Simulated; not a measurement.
# Single-point calculation of Al$_{10}$C

System: Al$_{10}$C (slab, 11 atoms in the cell).
Method: DFT PBEsol, scalar-relativistic, plane waves, PAW, no spin polarisation.

The structure derives from a Materials Project entry. It belongs to a series of runs on one base structure; here: C lifted by +0.70 A from its best place.

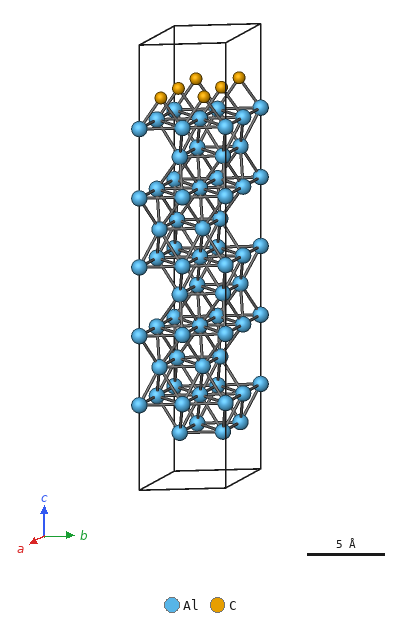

Fig. 1: The structure (ball-and-stick view of the 2 × 2 repeat of the cell, with the vacuum cut short, seen slightly off an axis). Near neighbours in the crystal (not all of them lie inside the picture): Al has 9 Al at 2.84 to 2.85 Å; Al has 12 Al at 2.83 to 2.87 Å; Al has 9 Al at 2.84 to 2.87 Å and 2 C at 2.50 Å; C has 2 Al at 2.50 Å.

**The input**
```yaml
crystal:
  lattice:
    - [2.8362844918, 0.0, 0.0]
    - [-1.4181422459, 2.4562944222, 0.0]
    - [0.0, 0.0, 39.9748362768]
  atoms:
    - { symbol: Al, position: [0.3333333333, 0.6666666667, 0.2126337664] }
    - { symbol: Al, position: [0.0, 0.0, 0.2709338767] }
    - { symbol: Al, position: [0.6666666667, 0.3333333334, 0.329233987] }
    - { symbol: Al, position: [0.0, 0.0, 0.3875340974] }
    - { symbol: Al, position: [0.3333333333, 0.6666666667, 0.4458342076] }
    - { symbol: Al, position: [0.0, 0.0, 0.503520178] }
    - { symbol: Al, position: [0.6666666667, 0.3333333334, 0.5614996803] }
    - { symbol: Al, position: [0.0, 0.0, 0.6197912] }
    - { symbol: Al, position: [0.3333333333, 0.6666666667, 0.6776229413] }
    - { symbol: Al, position: [0.0, 0.0, 0.7366719062] }
    - { symbol: C, position: [0.0, 0.5, 0.7881941574] }
basis:
  ecutwfc: 420
kpoints:
  mp_grid: { grid: [12, 12, 1] }
hamiltonian:
  xc: pbesol
scf:
  occupations: { method: gaussian, width: 0.1 }
output:
  forces: true
  stress: true
  eigenvalues: true
  write_density: true
  write_potential: true
  elf: true
  volumetric_format: npy
efield:
  axis: 3
  dipole_correction: true
  ramp_width: 0.04
```

Machine: 1 thread of Intel Xeon @ 2.50GHz (Skylake/Cascade Lake), 32 GiB of memory available, shared host.

Command:
```bash
dft run input.yaml --threads 1 --pin off --max-ram 2560MiB --backend cpu --events-out ev --progress --plain --runs-dir out
```

**What the program printed**
```
Engine: dft, x86_64-unknown-linux-gnu
Pseudopotentials: kind: paw
Pseudopotential: Al, paw, valence charge 3, recommended cutoff 420 eV (normal), Al.paw
Pseudopotential: C, paw, valence charge 4, recommended cutoff 420 eV (normal), C.paw
Functional definition: PBEsol
  exchange = pbesol_x
  correlation = pbesol_c
Crystal: 11 atoms, lattice volume = 278.495 Å³
Basis set: ecut = 420 eV, 5473 PW (Γ), exchange–correlation on 40×40×540 points (8 copies of the dense FFT grid, shifted against one another)
Bands: 28, of which v1, the nominal top of the filled ones, is band 17 counted from 1 (16 counted from 0)
Symmetry: 2 space group operations
Space group: Cm (ITA 8), of the structure as read, at distance tolerance 6.5e-5 Å
k-points: 43 of 144 (time reversal used)
Non-local potential: Al, projectors of the file, l = 0: 2, l = 1: 2, l = 2: 1
Non-local potential: C, projectors of the file, l = 0: 2, l = 1: 2, l = 2: 1
PAW form: soft (Blöchl's): semilocal exchange-correlation on the pseudo side does not see the compensation charge
PAW frozen core: Al, regenerated for the run's functional, and the local potential with it (the file was generated under x = pbe(κ = 0.804, μ = 0.2195149727645171), c = pbe(β = 0.06672455060314922))
PAW frozen core: C, regenerated for the run's functional, and the local potential with it (the file was generated under x = pbe(κ = 0.804, μ = 0.2195149727645171), c = pbe(β = 0.06672455060314922))
PAW one-centre angular grid: Al, 110 points (default); XC on 64 Gauss nodes
PAW one-centre angular grid: C, 110 points (default); XC on 64 Gauss nodes
Initial density: superposition of atomic densities (neutral atoms: chi_scale 0, normalization atom), corrected by the library's trained network
Initial wavefunctions: pseudopotential atomic-orbital guess
Functional: x = pbesol(κ = 0.804, μ = 0.12345679012345678), c = pbesol(β = 0.046)
SCF iter   1: F=—  HF=-5486.396577 eV  |F-HF|=—  |Δ(HF+E_count)|=         —  Δρ=1.27e-2  dr2=1.69e1  ethr=1.77e-3  p=-0.124 e·Å  D=-8.05e-2 V/Å  ΔV_dip=3.22 eV  dr2_dipole=1.32e1  V_vac-E_F(+/−)=7.22/4.01 eV  ⟨swp⟩=12.0  Hψ=9297  notcnv=0  defer=9
efield: sawtooth ramp at fractional position 0.9804 (placed from the atoms, in the widest stretch of the axis that holds none; the zero of the levels goes with the place), width 0.0400; the density the first Hamiltonian is built on has a dipole p = -0.124 e·Å; the dipole correction subtracts the counter field D = -8.05e-2 V/Å, which shifts the + side's vacuum level by +3.22 eV against the − side's; the planar-averaged density in the ramp window peaks in size at 4.3e-5 e/Å³
preconditioner: auto → LDOS  [metal: Δε(μ)=0.075 eV  Ē_g=7.014 eV  σ=0.100 eV  W_gap=0.37  n_scr=24 (ndim 8)  ℏωp=13.0 eV  f_vac=0.326  D(μ)=4.79/eV (n_scr^D=22)  β→1.0]
SCF iter   2: F=—  HF=-5486.227692 eV  |F-HF|=—  |Δ(HF+E_count)|=   1.69e-1  Δρ=2.92e-3  dr2=4.96e-1  ethr=1.77e-3  p=-0.091 e·Å  D=-5.92e-2 V/Å  ΔV_dip=2.37 eV  dr2_dipole=3.51e-1  V_vac-E_F(+/−)=6.47/4.10 eV  ⟨swp⟩=2.0  Hψ=1649  notcnv=0  defer=96
SCF iter   3: F=—  HF=-5486.221727 eV  |F-HF|=—  |Δ(HF+E_count)|=   5.97e-3  Δρ=3.72e-4  dr2=3.23e-3  ethr=1.46e-3  p=-0.097 e·Å  D=-6.29e-2 V/Å  ΔV_dip=2.52 eV  dr2_dipole=1.98e-3  V_vac-E_F(+/−)=6.60/4.08 eV  ⟨swp⟩=1.0  Hψ=1247  notcnv=0  defer=98
SCF iter   4: F=—  HF=-5486.221795 eV  |F-HF|=—  |Δ(HF+E_count)|=   6.78e-5  Δρ=1.26e-4  dr2=4.79e-5  ethr=9.51e-6  p=-0.098 e·Å  D=-6.34e-2 V/Å  ΔV_dip=2.53 eV  dr2_dipole=1.02e-5  V_vac-E_F(+/−)=6.61/4.08 eV  ⟨swp⟩=2.4  Hψ=1794  notcnv=0  defer=122
SCF iter   5: F=—  HF=-5486.221780 eV  |F-HF|=—  |Δ(HF+E_count)|=   1.47e-5  Δρ=2.30e-5  dr2=6.25e-6  ethr=1.41e-7  p=-0.098 e·Å  D=-6.35e-2 V/Å  ΔV_dip=2.54 eV  dr2_dipole=8.70e-7  V_vac-E_F(+/−)=6.61/4.08 eV  ⟨swp⟩=2.6  Hψ=1926  notcnv=0  defer=118
SCF iter   6: F=—  HF=-5486.221780 eV  |F-HF|=—  |Δ(HF+E_count)|=   1.92e-7  Δρ=8.46e-6  dr2=4.26e-7  ethr=1.84e-8  p=-0.098 e·Å  D=-6.35e-2 V/Å  ΔV_dip=2.54 eV  dr2_dipole=2.97e-8  V_vac-E_F(+/−)=6.61/4.08 eV  ⟨swp⟩=2.3  Hψ=1724  notcnv=0  defer=118
SCF iter   7: F=-5486.221780 eV  HF=-5486.221780 eV  |F-HF|=1.03e-7  |Δ(HF+E_count)|=   8.97e-8  Δρ=2.41e-6  dr2=9.84e-8  ethr=2.94e-10  p=-0.098 e·Å  D=-6.36e-2 V/Å  ΔV_dip=2.54 eV  dr2_dipole=3.62e-8  V_vac-E_F(+/−)=6.62/4.08 eV  ⟨swp⟩=22.9  Hψ=12307  notcnv=0
SCF 1 converged in 7 iterations: F = -5486.221780 eV  dr2 = 9.84e-8
  greatest PAW one-centre occupation: 0.758 electrons in one spin orbital (limit 2), on the C atom at site 10 (counted from 0), in its partial waves of l = 0
WARN: The input density's exchange-correlation potential varies sharply where the density is thin. Do not read a vacuum level from v_tot or v_xc, or from such a field of the output density. On a cell that repeats whose density bears no net charge and no dipole along the vacuum's axis use v_es (v_loc + v_h of the components); under efield.dipole_correction with no amplitude use v_es + v_field, which holds any external_charges[].barrier, or the levels of the report's work_function block, which leave it out; under a non-zero efield.amplitude the vacuum is tilted and has no level; on a cell that repeats and bears such a dipole with no correction it is tilted too, and efield.dipole_correction with no amplitude gives each side of its ramp a level where efield: is served; in a cell that repeats whose density bears a net charge (total_charge, or a fill off its count) it is curved and has none; of a slab under crystal.periodic whose density bears no net charge use v_es, which has a level on each side, short of where the two are joined; of another it falls or rises all the way out and has none; of a slab beside external_charges read slab_vacuum_level instead, which it has where they leave it neutral. The grid or the basis barely resolves most such structure, and the values can differ between equally converged runs; as a rule a tighter scf.convergence.dr2_threshold does not remove it. Where the density itself ripples (under the LDA too) a higher basis.ecutwfc lessens it. The files hold the spikes' plane waves up to the density's cutoff. Files: v_tot and the like, and their columns of v_z.tsv (output.write_potential); v_xc and the like, and their columns of v_comp_z.tsv (output.write_potential_components); where files of the output density stand in their place, no point of their own thin density is over the threshold below, and this is of outcome.potential() and, of a run that writes arrays (npy), the arrays of these names. Measured: with its Gaussian average of σ = 0.25 Å subtracted twice, the exchange-correlation potential is over 0.1 eV at 12 of the grid points where the equally averaged density (valence and model cores) is under 1e-3 e/Å³, and 0.114 eV at the most among them, at an averaged density of 1.3e-8 e/Å³. See output.write_potential in the manual, Limitations
SCF converged after 7 iterations
Free energy (F): -5486.221780 eV
Harris-Foulkes:  -5486.221780 eV  (|F-HF|=1.03e-7)
Internal energy: -5486.198543 eV  (E = F + TS)
E sigma→0 (E₀):  -5486.210162 eV
Entropy (-TS):   -0.023237 eV (-2.112 meV/atom)
Fermi energy:    2.851123 eV
Dipole field:    D = -0.063335 V/Å  (p = -0.097477 e·Å, saw-weighted, corrected)
Work function:   Φ+ = 6.6112 eV   Φ− = 4.0794 eV
Levels:          The Fermi level and band energies are counted from a zero that moves with the ramp; work functions are not
--- Per-component energies (eV) ---
  E_band       = -54.350268
  E_kinetic    = 298.203306
  E_local      = -12385.976186  (includes V_loc(G=0)·N_el)
  E_nonlocal   = 132.514500
  E_hartree    = 6141.491337
  E_xc         = -435.864751
  E_vxc        = -343.065536  (∫ρ·V_xc dr)
  E_paw        = -4640.131151  (= ΣΔE_a)
  E_vpaw       = -39.968508  (= ΣTr[D̂ρ^β])
  E_aug_tail   = -0.000025  (compensation charges beyond the density's cutoff)
  E_efield     = 0.003087  (sawtooth field / dipole correction)
  E_vefield    = 0.954414  (∫n·V_field dr)
  E_ewald      = 5403.348850
  E_core_change = 0.212491  (= ΣΔE_core)
  E_smearing   = -0.023237  (= −TS)
  E_closure    = 0.000000  (closes the sum)
  Σ components = -5486.221780   (vs F -5486.221780, Δ=0.00e0)
--- Forces (eV/Å), atoms counted from 1 ---
  atom   1  Al    -0.00162130    -0.00093606     0.02536908
  atom   2  Al     0.00065820     0.00038001     0.04249689
  atom   3  Al    -0.00002110    -0.00001218    -0.00233193
  atom   4  Al     0.00088785     0.00051260    -0.00459676
  atom   5  Al    -0.00958178    -0.00553204    -0.05862473
  atom   6  Al     0.00042154     0.00024337    -0.00568728
  atom   7  Al     0.00682361     0.00393962     0.07586556
  atom   8  Al    -0.00140040    -0.00080852    -0.07963337
  atom   9  Al     0.10069903     0.05813861     0.11528511
  atom  10  Al    -0.00668955    -0.00386221     1.89988583
  atom  11  C     -0.09017793    -0.05206425    -2.00802928
  max |Σ_I F_I| component: 1.83e-6 eV/Å
--- Stress (GPa, compression-positive) ---
       -1.328713       0.349660      -0.199906
        0.349660      -1.732465      -0.115416
       -0.199906      -0.115416      -2.907349
  P = ⅓ Tr σ = -1.9895 GPa (-19.895 kbar)
--- Band table (eV; the first three rows and the last of 43) ---
  k-point 0: bands = ["-8.5252", "-8.3249", "-8.0789", "-7.7457", "-7.2788", "-6.6933", "-5.9972", "-5.2193", "-4.3077", "-3.3143", "-2.1703", "-1.1554", "0.0779", "1.2745", "2.5111", "3.8106", "5.1662", "5.8960", "6.0984", "6.3675", "7.1864", "8.0462", "8.8305", "9.4889", "9.8741", "10.9232", "11.3802", "12.5196"]
  k-point 1: bands = ["-8.3790", "-8.1573", "-7.9116", "-7.5794", "-7.1126", "-6.5278", "-5.8326", "-5.0555", "-4.1447", "-3.1524", "-2.0083", "-1.0015", "0.2300", "1.4219", "2.6546", "3.9504", "5.2754", "5.5124", "5.9719", "6.5227", "7.3398", "8.1955", "8.9781", "9.6334", "10.0016", "10.9628", "11.0949", "11.2258"]
  k-point 2: bands = ["-7.9517", "-7.6537", "-7.4100", "-7.0808", "-6.6151", "-6.0326", "-5.3399", "-4.5656", "-3.6576", "-2.6689", "-1.5265", "-0.5429", "0.6813", "1.8568", "3.0733", "4.2380", "4.4712", "5.6843", "5.7507", "6.8982", "7.6245", "8.0525", "8.1625", "8.4176", "8.6234", "8.9084", "9.3160", "9.4989"]
  k-point 42: bands = ["-5.2622", "-2.4048", "-2.3217", "-2.1836", "-2.1186", "-1.8909", "-1.8601", "-1.4937", "-1.4746", "-1.1532", "-0.9762", "-0.2479", "-0.1195", "0.2060", "0.5265", "0.7623", "1.4149", "1.7749", "2.2768", "2.6486", "3.0908", "3.7070", "4.0671", "4.6579", "4.8292", "5.3047", "6.0653", "6.4764"]
```

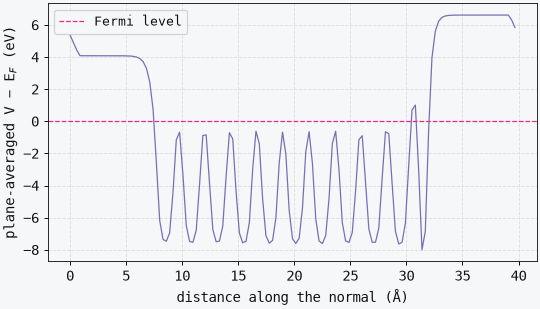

Fig. 2: Plane average of the electrostatic potential energy of an electron across the cell, from the Fermi level. The vacuum level lies 6.61 eV above the Fermi level on the upper side and 4.08 eV on the lower.

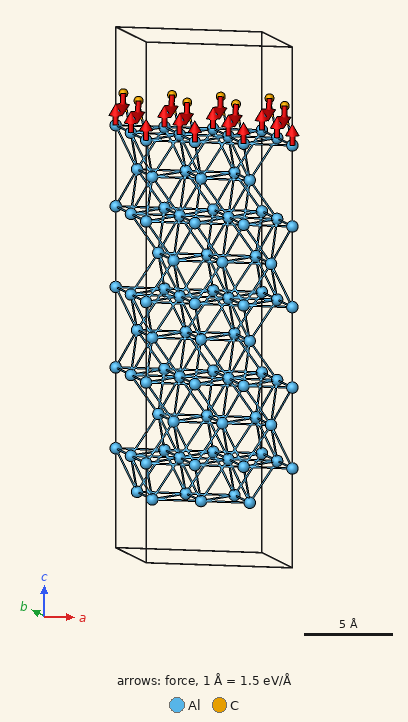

Fig. 3: Forces on the atoms as red arrows (ball-and-stick view of the 3 × 2 repeat of the cell, with the vacuum cut short, seen slightly off an axis); the smallest are left out. The largest act on C11 (2.01 eV/Å); Al10 (1.90 eV/Å). Atoms are counted from 1 in the order of the input and aren't labelled in the picture. The geometry is not a stationary point of this energy.

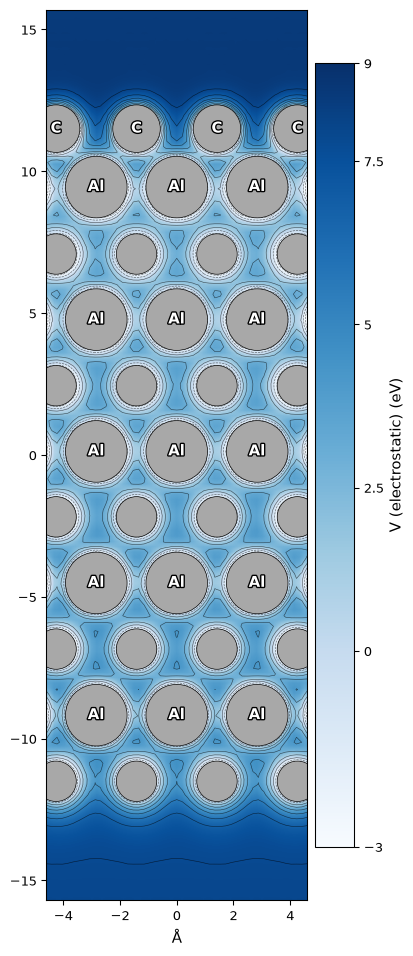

Fig. 4: Electrostatic potential energy of an electron on the (100) plane of the calculation cell, a cut from vacuum to vacuum. Grey discs, where drawn, cover atomic cores. Atoms in the plane: Al and C. Core electrons are frozen (PAW), so the fields are smoothed inside the atomic spheres.

**Key numbers**

- outcome: converged
- electrons treated: 34
- free energy: −5486.2218 eV
- work function, top face: 6.61 eV
- work function, bottom face: 4.08 eV
- Fermi energy: 2.851 eV
- gap on the k-point mesh: none (metallic)
- work function (upper face): 6.61 eV
- largest force (length of the vector): 2.011 eV/Å
- wall time: 40 s
- peak memory: 0.63 GiB

Warnings of the run: the exchange-correlation potential is rough where the density is thin.
